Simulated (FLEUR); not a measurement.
# Fe3Ge: energy over the lowest against total spin moment, fitted and tested on a withheld row

System: Fe3Ge, 3 Fe and 1 Ge in the cell, space group Pm-3m. Cell as run: a = 3.661, b = 3.661, c = 3.661 Å, angles 90.0, 90.0, 90.0°, 4 atoms. From the study “Fixed-spin-moment curve of Fe3Ge with FLEUR”.

Method: PBE; all-electron FLAPW, Dirac cores, scalar-relativistic bands (FLEUR MaX-R8.1). Settings shared by all rows: kmax 3.6 1/bohr, hist occupations, smearing width 0.05 eV, 10×10×10 k-mesh.

Results; the value marked ? is withheld:

| total spin moment (μB a cell) | energy over the lowest (meV a cell) |
| --- | --- |
| 0 | 1444 |
| 2.216 | 1077 |
| 3.324 | ? |
| 4.431 | 405 |
| 5.539 | 147 |
| 6.565 | 0 |
| 6.647 | 0 |
| 7.755 | 132 |
| 8.863 | 720 |

**Question.** Fit the rows given and predict the energy over the lowest at total spin moment = 3.324 μB a cell.

**Law.** Time reversal makes the energy at fixed moment even in the moment, so it is expanded as a Landau series in M². In symbols, E = c0 + c2 M² + c4 M⁴ + c6 M⁶, with energy over the lowest in meV a cell.

**Fit.** Least squares on 8 rows gives c0 = 1417.35, c2 = -66.84, c4 = 0.84417 and c6 = -0.0013668.

| total spin moment (μB a cell) | computed | fit | computed − fit |
| --- | --- | --- | --- |
| 0 | 1444 | 1417.3 | 26.7 |
| 2.216 | 1077 | 1109.3 | -32.3 |
| 4.431 | 405 | 420.1 | -15.1 |
| 5.539 | 147 | 121.8 | 25.2 |
| 6.565 | 0 | -4.7 | 4.7 |
| 6.647 | 0 | -5.8 | 5.8 |
| 7.755 | 132 | 153.5 | -21.5 |
| 8.863 | 720 | 713.4 | 6.6 |

The fit has a minimum at M = 6.66 μB a cell. Its quadratic term is negative, which makes M = 0 a maximum of the fitted curve.

**Prediction.** At total spin moment = 3.324 μB a cell the law predicts 780.0 meV a cell. The computed value is 733 meV a cell, 47.0 below the prediction (6.0 % of it). The row lies between fitted rows, so this is an interpolation. The miss is 2.4 times the rms residual of the fit, 19.9.

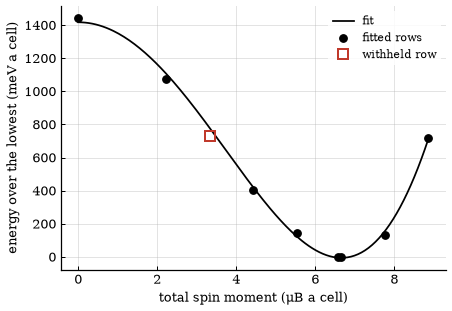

The rows, the fitted law and the withheld row.

Wall times in the study that this comes from, which may hold more runs than are used here (FLEUR, Fe3Ge, 4 atoms, k-mesh 10×10×10), all on 4 MPI ranks of AMD EPYC 9R45 (Zen 5), shared host:

| run | level | runs | wall time |
| --- | --- | --- | --- |
| SCF | PBE, LAPW, spin-polarised | 8 | 11 to 24 s each |
| SCF | PBE, LAPW | 1 | 9.7 s |
| SCF (not converged) | PBE, LAPW, spin-polarised | 1 | 93 s |

[Hosts, paths, dates, database ids (printed as entryN), source tags and the programs' standing remarks are cut or masked in the printed files.]

[Where a cell is said to come from a database of computed structures, the database is the Materials Project.]
